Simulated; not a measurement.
# BeHBr (triplet): PBE, revPBE, r2SCAN, B97M-V, PBE0, B3LYP over vertical spin and charge gaps and displaced geometries, cc-pVDZ, part 2 of 3

Gaussian basis; cc-pVDZ, all electrons in the functionals.

**17. r2SCAN, displaced geometry v2**

Contents of in.yaml:

```yaml
crystal:
  periodic: [false, false, false]
  atoms:
    - {symbol: Br, position_ang: [0.017513, 0.010561, 0.225174]}
    - {symbol: Be, position_ang: [-0.147361, -0.231568, -1.830690]}
    - {symbol: H, position_ang: [-0.070741, 1.233269, -1.481993]}
basis:
  gaussian: {orbitals: cc-pVDZ}
magnetization: {spin_polarized: true, initial_magnetization: 2}
hamiltonian: {xc: {name: r2SCAN}}
output: {forces: true}
```

On the command line:

```sh
$ dft run in.yaml --threads 1 --pin off --events-out ev --progress --plain --max-ram 2393MiB
```

What it wrote:

```text
Functional definition: r2SCAN
  name "r2SCAN"
  cite "Furness, Kaplan, Ning, Perdew & Sun, J. Phys. Chem. Lett. 11, 8208 (2020) doi:10.1021/acs.jpclett.0c02405"
  cite "Furness, Kaplan, Ning, Perdew & Sun, J. Phys. Chem. Lett. 11, 9248 (2020) doi:10.1021/acs.jpclett.0c03077"
  parent r2scan
  parameter k0 = 0.174
  parameter k1 = 0.065
  parameter a1 = 4.9479
  exchange = r2scan_x(k0 = k0, k1 = k1, a1 = a1)
  correlation = r2scan_c
556 factors; their error is unknown
mean field evaluation 1: about -70459.7019 eV, gradient 5.6e0 eV
mean field evaluation 2: about -70459.6574 eV, gradient 7.6e0 eV
mean field evaluation 4: about -70460.1227 eV, gradient 6.4e-1 eV
mean field evaluation 8: about -70460.1014 eV, gradient 6.7e-2 eV
mean field evaluation 16: about -70460.1015 eV, gradient 7.6e-5 eV
mean field -70460.10149444 eV, -2589.3609703486 hartree, gradient 7.6e-5 eV, S^2 2.004905; 0 other end points of the search recorded, 0 dependent functions left out
the calculation of the forces begins
reference -70460.10150646 eV, -2589.3609707901 hartree; 21, 19 occupied and 25, 27 virtual orbitals, 556 factors
Total energy: -70460.10150646 eV, -2589.3609707901 hartree
Atom 0 at     0.017513     0.010561     0.225174 Å, force     0.012352    -0.046448     0.183002 eV/Å
Atom 1 at    -0.147361    -0.231568    -1.830690 Å, force    -0.020676    -0.251671    -0.158531 eV/Å
Atom 2 at    -0.070741     1.233269    -1.481993 Å, force     0.008324     0.298119    -0.024471 eV/Å
Dipole moment:     0.008822     0.163157     0.042613 e Å
```

Run time: 2.6 s. Hardware: 1 thread of AMD EPYC 7B13, shared host.

From the report: ⟨S²⟩ of the determinant 2.005 (pure triplet: 2.00).

From charge 0, triplet: +0.7 kJ/mol.

**18. B97M-V, charge 0, triplet**

Contents of in.yaml:

```yaml
crystal:
  periodic: [false, false, false]
  atoms:
    - {symbol: Br, position_ang: [0.000000, 0.011131, 0.226374]}
    - {symbol: Be, position_ang: [0.000000, -0.239372, -1.841083]}
    - {symbol: H, position_ang: [0.000000, 1.257889, -1.484206]}
basis:
  gaussian: {orbitals: cc-pVDZ}
magnetization: {spin_polarized: true, initial_magnetization: 2}
hamiltonian: {xc: {name: B97M-V}}
```

Same command.

What it wrote (excerpt; [...] marks lines left out):

```text
Functional definition: B97M-V
  name "B97M-V"
  cite "Mardirossian & Head-Gordon, J. Chem. Phys. 142, 074111 (2015) doi:10.1063/1.4907719"
  cite "Becke, J. Chem. Phys. 107, 8554 (1997) doi:10.1063/1.475007"
  cite "Vydrov & Van Voorhis, J. Chem. Phys. 133, 244103 (2010) doi:10.1063/1.3521275"
  # Of w^i u^j: cxij and so on, Table III.
[...]
  gx(w, u) = cx00 + cx01*u + cx02*u^2 + (cx10 + cx11*u)*w
[...]
  gos(w, u) = cos00 + cos01*u + cos03*u^3 + cos10*w + cos32*w^3*u^2
[...]
      + integral(e_c_pw_mod_opposite_spin*gos(b97_w_opposite, b97_u_opposite)) + vv10(b, c)
556 factors; their error is unknown
[...]
mean field -70448.37342811 eV, -2588.9299718606 hartree, gradient 6.7e-5 eV, S^2 2.004203; 0 other end points of the search recorded, 0 dependent functions left out
reference -70448.37347298 eV, -2588.9299735094 hartree; 21, 19 occupied and 25, 27 virtual orbitals, 556 factors
Total energy: -70448.37347298 eV, -2588.9299735094 hartree
```

Wall time 4.7 s (1 thread of AMD EPYC 7B13, shared host).

From the report: ⟨S²⟩ of the determinant 2.004 (pure triplet: 2.00).

**19. B97M-V, charge 0, quintet**

in.yaml: that of step 18 with these lines changed.

```diff
@@ -8,3 +8,3 @@
   gaussian: {orbitals: cc-pVDZ}
-magnetization: {spin_polarized: true, initial_magnetization: 2}
+magnetization: {spin_polarized: true, initial_magnetization: 4}
 hamiltonian: {xc: {name: B97M-V}}
```

The command is unchanged.

What it wrote (excerpt; [...] marks lines left out):

```text
Functional definition: B97M-V
  name "B97M-V"
  cite "Mardirossian & Head-Gordon, J. Chem. Phys. 142, 074111 (2015) doi:10.1063/1.4907719"
  cite "Becke, J. Chem. Phys. 107, 8554 (1997) doi:10.1063/1.475007"
  cite "Vydrov & Van Voorhis, J. Chem. Phys. 133, 244103 (2010) doi:10.1063/1.3521275"
  # Of w^i u^j: cxij and so on, Table III.
[...]
  gx(w, u) = cx00 + cx01*u + cx02*u^2 + (cx10 + cx11*u)*w
[...]
  gos(w, u) = cos00 + cos01*u + cos03*u^3 + cos10*w + cos32*w^3*u^2
[...]
      + integral(e_c_pw_mod_opposite_spin*gos(b97_w_opposite, b97_u_opposite)) + vv10(b, c)
556 factors; their error is unknown
[...]
mean field -70441.92690529 eV, -2588.6930665166 hartree, gradient 1.0e-5 eV, S^2 6.004088; 4 other end points of the search recorded, 0 dependent functions left out
reference -70441.92697736 eV, -2588.6930691649 hartree; 22, 18 occupied and 24, 28 virtual orbitals, 556 factors
Total energy: -70441.92697736 eV, -2588.6930691649 hartree
```

Run time: 10 s. Hardware: 1 thread of AMD EPYC 7B13, shared host.

From the report: ⟨S²⟩ of the determinant 6.004 (pure quintet: 6.00).

From charge 0, triplet: +622.0 kJ/mol.

**20. PBE0, charge 0, triplet**

in.yaml: that of step 19 with these lines changed.

```diff
@@ -8,3 +8,4 @@
   gaussian: {orbitals: cc-pVDZ}
-magnetization: {spin_polarized: true, initial_magnetization: 4}
-hamiltonian: {xc: {name: B97M-V}}
+magnetization: {spin_polarized: true, initial_magnetization: 2}
+hamiltonian: {xc: {name: PBE0}}
+output: {forces: true, orbitals: {seedname: orbitals}}
```

Launched as before.

What it wrote:

```text
Functional definition: PBE0
  name "PBE0"
  cite "Adamo & Barone, J. Chem. Phys. 110, 6158 (1999) doi:10.1063/1.478522"
  cite "Perdew, Burke & Ernzerhof, Phys. Rev. Lett. 77, 3865 (1996) doi:10.1103/PhysRevLett.77.3865"
  parent pbe
  parameter a = 0.25
  parameter kappa = 0.804
  parameter beta = 0.06672455060314922
  exchange = (1 - a)*pbe_x(kappa = kappa, mu = beta*pi^2/3) + a*exact_x
  correlation = pbe_c(beta = beta)
487 factors; integrals over basis functions are off by at most 1.0e-3 eV
mean field evaluation 1: about -70451.4075 eV, gradient 4.2e0 eV
mean field evaluation 2: about -70451.6656 eV, gradient 2.7e0 eV
mean field evaluation 4: about -70451.7168 eV, gradient 1.1e0 eV
mean field evaluation 8: about -70451.8249 eV, gradient 1.1e-1 eV
mean field evaluation 16: about -70451.8252 eV, gradient 2.9e-4 eV
mean field -70451.82521798 eV, -2589.0568227984 hartree, gradient 5.0e-5 eV, S^2 2.003959; 0 other end points of the search recorded, 0 dependent functions left out
the calculation of the forces begins
reference -70451.82524160 eV, -2589.0568236665 hartree; 21, 19 occupied and 25, 27 virtual orbitals, 487 factors
Total energy: -70451.82524160 eV, -2589.0568236665 hartree
Atom 0 at     0.000000     0.011131     0.226374 Å, force    -0.000000    -0.019876    -0.007211 eV/Å
Atom 1 at     0.000000    -0.239372    -1.841083 Å, force     0.000000    -0.016874     0.024688 eV/Å
Atom 2 at     0.000000     1.257889    -1.484206 Å, force     0.000000     0.036750    -0.017477 eV/Å
Dipole moment:    -0.000000     0.151718     0.049993 e Å
```

Wall time 1.7 s (1 thread of AMD EPYC 7B13, shared host).

From the report: ⟨S²⟩ of the determinant 2.004 (pure triplet: 2.00).

**21. PBE0, charge 0, singlet**

in.yaml: that of step 20 with these lines changed.

```diff
@@ -8,4 +8,4 @@
   gaussian: {orbitals: cc-pVDZ}
-magnetization: {spin_polarized: true, initial_magnetization: 2}
+magnetization: {spin_polarized: true, initial_magnetization: 0}
 hamiltonian: {xc: {name: PBE0}}
-output: {forces: true, orbitals: {seedname: orbitals}}
+output: {orbitals: {seedname: orbitals}}
```

The command is unchanged.

What it wrote (excerpt; [...] marks lines left out):

```text
Functional definition: PBE0
  name "PBE0"
  cite "Adamo & Barone, J. Chem. Phys. 110, 6158 (1999) doi:10.1063/1.478522"
  cite "Perdew, Burke & Ernzerhof, Phys. Rev. Lett. 77, 3865 (1996) doi:10.1103/PhysRevLett.77.3865"
  parent pbe
[...]
487 factors; integrals over basis functions are off by at most 1.0e-3 eV
[...]
mean field -70452.57240768 eV, -2589.0842815134 hartree, gradient 2.0e-5 eV, S^2 0.311664; 3 other end points of the search recorded, 0 dependent functions left out
reference -70452.57243024 eV, -2589.0842823427 hartree; 20, 20 occupied and 26, 26 virtual orbitals, 487 factors
Total energy: -70452.57243024 eV, -2589.0842823427 hartree
```

Wall time 2.7 s (1 thread of AMD EPYC 7B13, shared host).

From the report: ⟨S²⟩ of the determinant 0.312 (pure singlet: 0.00).

From charge 0, triplet: -72.1 kJ/mol.

Orbitals, density, ELF and potential are computed afterwards from the orbital file.

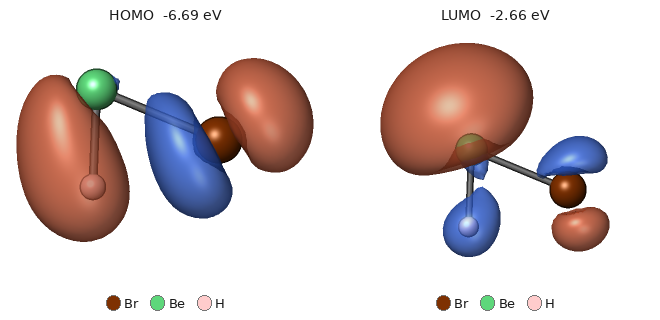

Frontier orbitals at PBE0/cc-pVDZ (alpha spin); each surface holds 70 % of the orbital's density, blue and red mark the sign.

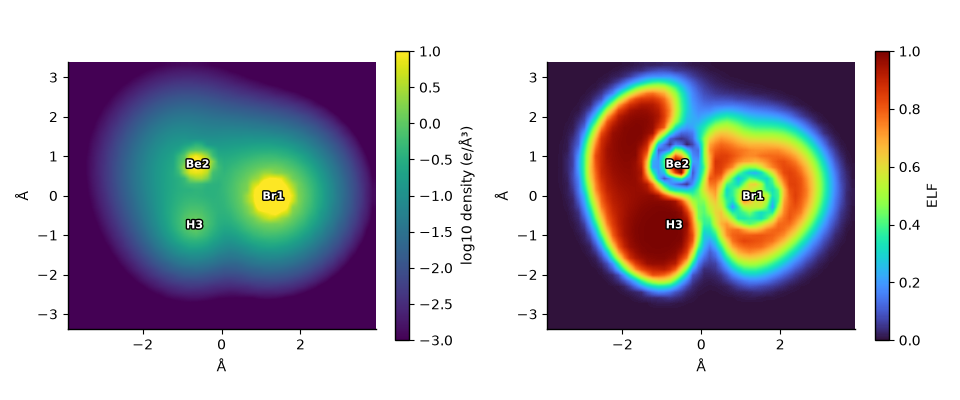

Density (left) and ELF (right) in a plane through or near 3 of the atoms.

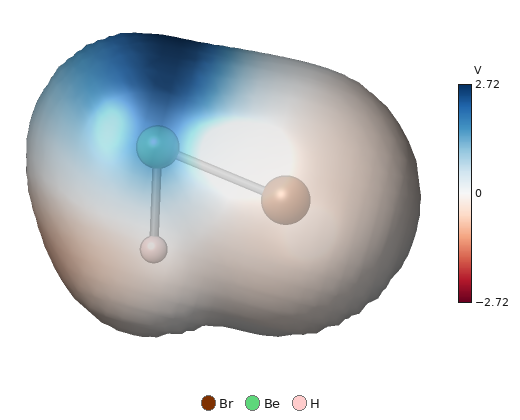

The potential that a unit positive charge feels on the 0.002 e/bohr³ surface, from -0.73 to 2.72 V.

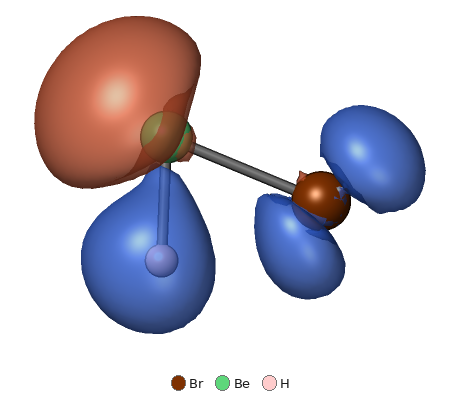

Spin density at ±0.02 e/Å³ (alpha excess blue, beta excess red).

**22. PBE0, charge 0, quintet**

in.yaml: that of step 21 with these lines changed.

```diff
@@ -8,3 +8,3 @@
   gaussian: {orbitals: cc-pVDZ}
-magnetization: {spin_polarized: true, initial_magnetization: 0}
+magnetization: {spin_polarized: true, initial_magnetization: 4}
 hamiltonian: {xc: {name: PBE0}}
```

The command is unchanged.

What it wrote (excerpt; [...] marks lines left out):

```text
Functional definition: PBE0
  name "PBE0"
  cite "Adamo & Barone, J. Chem. Phys. 110, 6158 (1999) doi:10.1063/1.478522"
  cite "Perdew, Burke & Ernzerhof, Phys. Rev. Lett. 77, 3865 (1996) doi:10.1103/PhysRevLett.77.3865"
  parent pbe
[...]
487 factors; integrals over basis functions are off by at most 1.0e-3 eV
[...]
mean field -70445.59619339 eV, -2588.8279103671 hartree, gradient 3.2e-6 eV, S^2 6.003793; 1 other end points of the search recorded, 0 dependent functions left out
reference -70445.59621857 eV, -2588.8279112925 hartree; 22, 18 occupied and 24, 28 virtual orbitals, 487 factors
Total energy: -70445.59621857 eV, -2588.8279112925 hartree
```

It took 2 s on 1 thread of AMD EPYC 7B13, shared host.

From the report: ⟨S²⟩ of the determinant 6.004 (pure quintet: 6.00).

From charge 0, triplet: +601.0 kJ/mol.

**23. PBE0, charge 1, doublet**

in.yaml: that of step 22 with these lines changed.

```diff
@@ -8,4 +8,5 @@
   gaussian: {orbitals: cc-pVDZ}
-magnetization: {spin_polarized: true, initial_magnetization: 4}
+total_charge: 1
+magnetization: {spin_polarized: true, initial_magnetization: 1}
 hamiltonian: {xc: {name: PBE0}}
-output: {orbitals: {seedname: orbitals}}
+output: {forces: true, orbitals: {seedname: orbitals}}
```

Same command.

What it wrote:

```text
Functional definition: PBE0
  name "PBE0"
  cite "Adamo & Barone, J. Chem. Phys. 110, 6158 (1999) doi:10.1063/1.478522"
  cite "Perdew, Burke & Ernzerhof, Phys. Rev. Lett. 77, 3865 (1996) doi:10.1103/PhysRevLett.77.3865"
  parent pbe
  parameter a = 0.25
  parameter kappa = 0.804
  parameter beta = 0.06672455060314922
  exchange = (1 - a)*pbe_x(kappa = kappa, mu = beta*pi^2/3) + a*exact_x
  correlation = pbe_c(beta = beta)
487 factors; integrals over basis functions are off by at most 1.0e-3 eV
mean field evaluation 1: about -70440.9810 eV, gradient 2.0e1 eV
mean field evaluation 2: about -70430.9300 eV, gradient 4.3e1 eV
mean field evaluation 4: about -70443.9187 eV, gradient 1.7e0 eV
mean field evaluation 8: about -70444.0177 eV, gradient 1.4e-1 eV
mean field evaluation 16: about -70444.0183 eV, gradient 3.2e-4 eV
mean field -70444.01832652 eV, -2588.7699248289 hartree, gradient 2.3e-5 eV, S^2 0.753224; 0 other end points of the search recorded, 0 dependent functions left out
the calculation of the forces begins
reference -70444.01835196 eV, -2588.7699257640 hartree; 20, 19 occupied and 26, 27 virtual orbitals, 487 factors
Total energy: -70444.01835196 eV, -2588.7699257640 hartree
Atom 0 at     0.000000     0.011131     0.226374 Å, force    -0.000000    -0.393100    -1.426705 eV/Å
Atom 1 at     0.000000    -0.239372    -1.841083 Å, force     0.000000     1.007846     1.877334 eV/Å
Atom 2 at     0.000000     1.257889    -1.484206 Å, force     0.000000    -0.614745    -0.450629 eV/Å
Dipole moment:    -0.000000    -0.327308    -1.545714 e Å
```

Run time: 1.6 s. Hardware: 1 thread of AMD EPYC 7B13, shared host.

From the report: ⟨S²⟩ of the determinant 0.753 (pure doublet: 0.75).

From charge 0, triplet: +753.3 kJ/mol.

**24. PBE0, charge 1, quartet**

in.yaml: that of step 23 with these lines changed.

```diff
@@ -9,4 +9,4 @@
 total_charge: 1
-magnetization: {spin_polarized: true, initial_magnetization: 1}
+magnetization: {spin_polarized: true, initial_magnetization: 3}
 hamiltonian: {xc: {name: PBE0}}
-output: {forces: true, orbitals: {seedname: orbitals}}
+output: {orbitals: {seedname: orbitals}}
```

The command is unchanged.

What it wrote (excerpt; [...] marks lines left out):

```text
Functional definition: PBE0
  name "PBE0"
  cite "Adamo & Barone, J. Chem. Phys. 110, 6158 (1999) doi:10.1063/1.478522"
  cite "Perdew, Burke & Ernzerhof, Phys. Rev. Lett. 77, 3865 (1996) doi:10.1103/PhysRevLett.77.3865"
  parent pbe
[...]
487 factors; integrals over basis functions are off by at most 1.0e-3 eV
[...]
mean field -70440.14874420 eV, -2588.6277203017 hartree, gradient 1.8e-6 eV, S^2 3.754587; 1 other end points of the search recorded, 0 dependent functions left out
reference -70440.14877025 eV, -2588.6277212589 hartree; 21, 18 occupied and 25, 28 virtual orbitals, 487 factors
Total energy: -70440.14877025 eV, -2588.6277212589 hartree
```

It took 2.3 s on 1 thread of AMD EPYC 7B13, shared host.

From the report: ⟨S²⟩ of the determinant 3.755 (pure quartet: 3.75).

From charge 0, triplet: +1126.6 kJ/mol.

**25. PBE0, displaced geometry v1**

Contents of in.yaml:

```yaml
crystal:
  periodic: [false, false, false]
  atoms:
    - {symbol: Br, position_ang: [-0.000445, 0.012265, 0.228094]}
    - {symbol: Be, position_ang: [-0.001278, -0.254381, -1.850516]}
    - {symbol: H, position_ang: [0.046686, 1.302190, -1.536252]}
basis:
  gaussian: {orbitals: cc-pVDZ}
magnetization: {spin_polarized: true, initial_magnetization: 2}
hamiltonian: {xc: {name: PBE0}}
output: {orbitals: {seedname: orbitals}}
```

The command is unchanged.

What it wrote (excerpt; [...] marks lines left out):

```text
Functional definition: PBE0
  name "PBE0"
  cite "Adamo & Barone, J. Chem. Phys. 110, 6158 (1999) doi:10.1063/1.478522"
  cite "Perdew, Burke & Ernzerhof, Phys. Rev. Lett. 77, 3865 (1996) doi:10.1103/PhysRevLett.77.3865"
  parent pbe
[...]
487 factors; integrals over basis functions are off by at most 1.1e-3 eV
[...]
mean field -70451.81817037 eV, -2589.0565638037 hartree, gradient 5.8e-5 eV, S^2 2.004335; 0 other end points of the search recorded, 0 dependent functions left out
reference -70451.81819403 eV, -2589.0565646732 hartree; 21, 19 occupied and 25, 27 virtual orbitals, 487 factors
Total energy: -70451.81819403 eV, -2589.0565646732 hartree
```

Run time: 1.5 s. Hardware: 1 thread of AMD EPYC 7B13, shared host.

From the report: ⟨S²⟩ of the determinant 2.004 (pure triplet: 2.00).

From charge 0, triplet: +0.7 kJ/mol.

**26. PBE0, displaced geometry v2**

Contents of in.yaml:

```yaml
crystal:
  periodic: [false, false, false]
  atoms:
    - {symbol: Br, position_ang: [0.017513, 0.010561, 0.225174]}
    - {symbol: Be, position_ang: [-0.147361, -0.231568, -1.830690]}
    - {symbol: H, position_ang: [-0.070741, 1.233269, -1.481993]}
basis:
  gaussian: {orbitals: cc-pVDZ}
magnetization: {spin_polarized: true, initial_magnetization: 2}
hamiltonian: {xc: {name: PBE0}}
output: {forces: true, orbitals: {seedname: orbitals}}
```

Launched as before.

What it wrote:

```text
Functional definition: PBE0
  name "PBE0"
  cite "Adamo & Barone, J. Chem. Phys. 110, 6158 (1999) doi:10.1063/1.478522"
  cite "Perdew, Burke & Ernzerhof, Phys. Rev. Lett. 77, 3865 (1996) doi:10.1103/PhysRevLett.77.3865"
  parent pbe
  parameter a = 0.25
  parameter kappa = 0.804
  parameter beta = 0.06672455060314922
  exchange = (1 - a)*pbe_x(kappa = kappa, mu = beta*pi^2/3) + a*exact_x
  correlation = pbe_c(beta = beta)
487 factors; integrals over basis functions are off by at most 1.0e-3 eV
mean field evaluation 1: about -70451.3993 eV, gradient 4.3e0 eV
mean field evaluation 2: about -70451.6512 eV, gradient 2.9e0 eV
mean field evaluation 4: about -70451.7115 eV, gradient 1.1e0 eV
mean field evaluation 8: about -70451.8211 eV, gradient 1.2e-1 eV
mean field evaluation 16: about -70451.8214 eV, gradient 4.8e-5 eV
mean field -70451.82139691 eV, -2589.0566823768 hartree, gradient 4.9e-5 eV, S^2 2.003875; 0 other end points of the search recorded, 0 dependent functions left out
the calculation of the forces begins
reference -70451.82142052 eV, -2589.0566832442 hartree; 21, 19 occupied and 25, 27 virtual orbitals, 487 factors
Total energy: -70451.82142052 eV, -2589.0566832442 hartree
Atom 0 at     0.017513     0.010561     0.225174 Å, force     0.005394    -0.013750     0.076986 eV/Å
Atom 1 at    -0.147361    -0.231568    -1.830690 Å, force    -0.013826    -0.194074    -0.094436 eV/Å
Atom 2 at    -0.070741     1.233269    -1.481993 Å, force     0.008431     0.207824     0.017450 eV/Å
Dipole moment:     0.010211     0.158408     0.062990 e Å
```

Wall time 1.7 s (1 thread of AMD EPYC 7B13, shared host).

From the report: ⟨S²⟩ of the determinant 2.004 (pure triplet: 2.00).

From charge 0, triplet: +0.4 kJ/mol.

**27. B3LYP, charge 0, triplet**

Contents of in.yaml:

```yaml
crystal:
  periodic: [false, false, false]
  atoms:
    - {symbol: Br, position_ang: [0.000000, 0.011131, 0.226374]}
    - {symbol: Be, position_ang: [0.000000, -0.239372, -1.841083]}
    - {symbol: H, position_ang: [0.000000, 1.257889, -1.484206]}
basis:
  gaussian: {orbitals: cc-pVDZ}
magnetization: {spin_polarized: true, initial_magnetization: 2}
hamiltonian: {xc: {name: B3LYP}}
```

The command is unchanged.

What it wrote (excerpt; [...] marks lines left out):

```text
Functional definition: B3LYP
  name "B3LYP"
  cite "Stephens, Devlin, Chabalowski & Frisch, J. Phys. Chem. 98, 11623 (1994) doi:10.1021/j100096a001"
  cite "Becke, Phys. Rev. A 38, 3098 (1988) doi:10.1103/PhysRevA.38.3098"
  cite "Lee, Yang & Parr, Phys. Rev. B 37, 785 (1988) doi:10.1103/PhysRevB.37.785"
  cite "Vosko, Wilk & Nusair, Can. J. Phys. 58, 1200 (1980) doi:10.1139/p80-159"
[...]
487 factors; integrals over basis functions are off by at most 1.0e-3 eV
[...]
mean field -70461.61549509 eV, -2589.4166088462 hartree, gradient 6.8e-5 eV, S^2 2.003451; 0 other end points of the search recorded, 0 dependent functions left out
reference -70461.61568349 eV, -2589.4166157699 hartree; 21, 19 occupied and 25, 27 virtual orbitals, 487 factors
Total energy: -70461.61568349 eV, -2589.4166157699 hartree
```

Run time: 1.4 s. Hardware: 1 thread of AMD EPYC 7B13, shared host.

From the report: ⟨S²⟩ of the determinant 2.003 (pure triplet: 2.00).

**28. B3LYP, charge 0, singlet**

in.yaml: that of step 27 with these lines changed.

```diff
@@ -8,3 +8,3 @@
   gaussian: {orbitals: cc-pVDZ}
-magnetization: {spin_polarized: true, initial_magnetization: 2}
+magnetization: {spin_polarized: true, initial_magnetization: 0}
 hamiltonian: {xc: {name: B3LYP}}
```

Launched as before.

What it wrote (excerpt; [...] marks lines left out):

```text
Functional definition: B3LYP
  name "B3LYP"
  cite "Stephens, Devlin, Chabalowski & Frisch, J. Phys. Chem. 98, 11623 (1994) doi:10.1021/j100096a001"
  cite "Becke, Phys. Rev. A 38, 3098 (1988) doi:10.1103/PhysRevA.38.3098"
  cite "Lee, Yang & Parr, Phys. Rev. B 37, 785 (1988) doi:10.1103/PhysRevB.37.785"
  cite "Vosko, Wilk & Nusair, Can. J. Phys. 58, 1200 (1980) doi:10.1139/p80-159"
[...]
487 factors; integrals over basis functions are off by at most 1.0e-3 eV
[...]
mean field -70462.44702444 eV, -2589.4471669861 hartree, gradient 2.2e-5 eV, S^2 0.220259; 3 other end points of the search recorded, 0 dependent functions left out
reference -70462.44721206 eV, -2589.4471738812 hartree; 20, 20 occupied and 26, 26 virtual orbitals, 487 factors
Total energy: -70462.44721206 eV, -2589.4471738812 hartree
```

It took 2.8 s on 1 thread of AMD EPYC 7B13, shared host.

From the report: ⟨S²⟩ of the determinant 0.220 (pure singlet: 0.00).

From charge 0, triplet: -80.2 kJ/mol.

**29. B3LYP, charge 0, quintet**

in.yaml: that of step 28 with these lines changed.

```diff
@@ -8,3 +8,3 @@
   gaussian: {orbitals: cc-pVDZ}
-magnetization: {spin_polarized: true, initial_magnetization: 0}
+magnetization: {spin_polarized: true, initial_magnetization: 4}
 hamiltonian: {xc: {name: B3LYP}}
```

The command is unchanged.

What it wrote (excerpt; [...] marks lines left out):

```text
Functional definition: B3LYP
  name "B3LYP"
  cite "Stephens, Devlin, Chabalowski & Frisch, J. Phys. Chem. 98, 11623 (1994) doi:10.1021/j100096a001"
  cite "Becke, Phys. Rev. A 38, 3098 (1988) doi:10.1103/PhysRevA.38.3098"
  cite "Lee, Yang & Parr, Phys. Rev. B 37, 785 (1988) doi:10.1103/PhysRevB.37.785"
  cite "Vosko, Wilk & Nusair, Can. J. Phys. 58, 1200 (1980) doi:10.1139/p80-159"
[...]
487 factors; integrals over basis functions are off by at most 1.0e-3 eV
[...]
mean field -70455.17231192 eV, -2589.1798262322 hartree, gradient 1.1e-5 eV, S^2 6.003237; 1 other end points of the search recorded, 0 dependent functions left out
reference -70455.17249830 eV, -2589.1798330815 hartree; 22, 18 occupied and 24, 28 virtual orbitals, 487 factors
Total energy: -70455.17249830 eV, -2589.1798330815 hartree
```

Wall time 2 s (1 thread of AMD EPYC 7B13, shared host).

From the report: ⟨S²⟩ of the determinant 6.003 (pure quintet: 6.00).

From charge 0, triplet: +621.7 kJ/mol.

(Continued in part 3 of 3.)
